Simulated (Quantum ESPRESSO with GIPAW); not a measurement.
# Parts of the ¹⁷O shielding in AlO(OH)

AlO(OH) in the orthorhombic space group Pmn2₁. The magnetic shielding tensors come from a GIPAW calculation (PBEsol, Quantum ESPRESSO), with the atoms as given. The method adds up four parts: the currents of the core electrons, of the valence electrons as smooth waves, and two corrections for what these waves miss close to the nucleus, one diamagnetic and one paramagnetic.

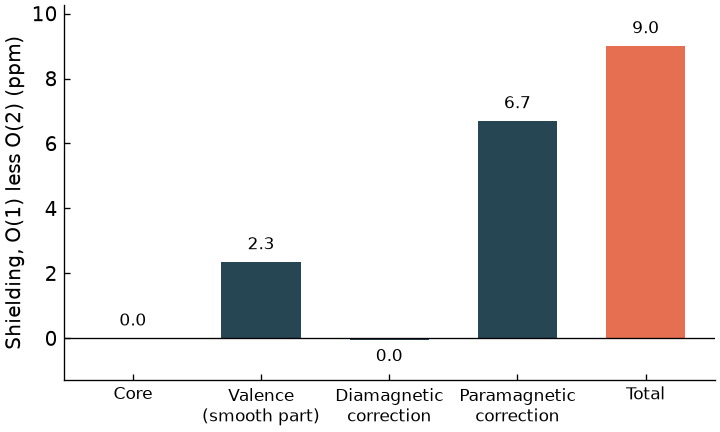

| site | neighbours | core | valence | diamagnetic corr. | paramagnetic corr. | shielding (ppm) |
| --- | --- | --- | --- | --- | --- | --- |
| O(2) | three Al at 1.86 to 1.88 Å | 270.5 | 44.8 | 18.2 | −166.2 | 167.3 |
| O(1) | the oxygen of a hydroxyl group | 270.5 | 47.1 | 18.1 | −159.5 | 176.3 |

O(1) is shielded by 9.0 ppm more than O(2). Most of this, 6.7 ppm, comes from the paramagnetic correction. The core part is that of the free atom and so the same on both. Paramagnetic currents need empty states that the field can mix in, so they answer to bonding far more than diamagnetic ones do. NMR of AlO(OH) has been measured on another structure (Cmc2₁).

Measured cost of this study's runs, whether or not they are used above (PBEsol, AlHO2, 8 atoms, k-mesh 5×3×3, cutoff 55 Ry), all on 4 MPI ranks of Arm Neoverse V2, shared host:

| program | run | wall time |
| --- | --- | --- |
| Quantum ESPRESSO's pw.x | SCF | 19 s |
| Quantum ESPRESSO's gipaw.x | NMR shieldings | 66 s |

Each time is that of one step. Some steps read the files of earlier runs, which need not all be listed here.

[This study's Quantum ESPRESSO runs used a patched development version (8.0dev).]
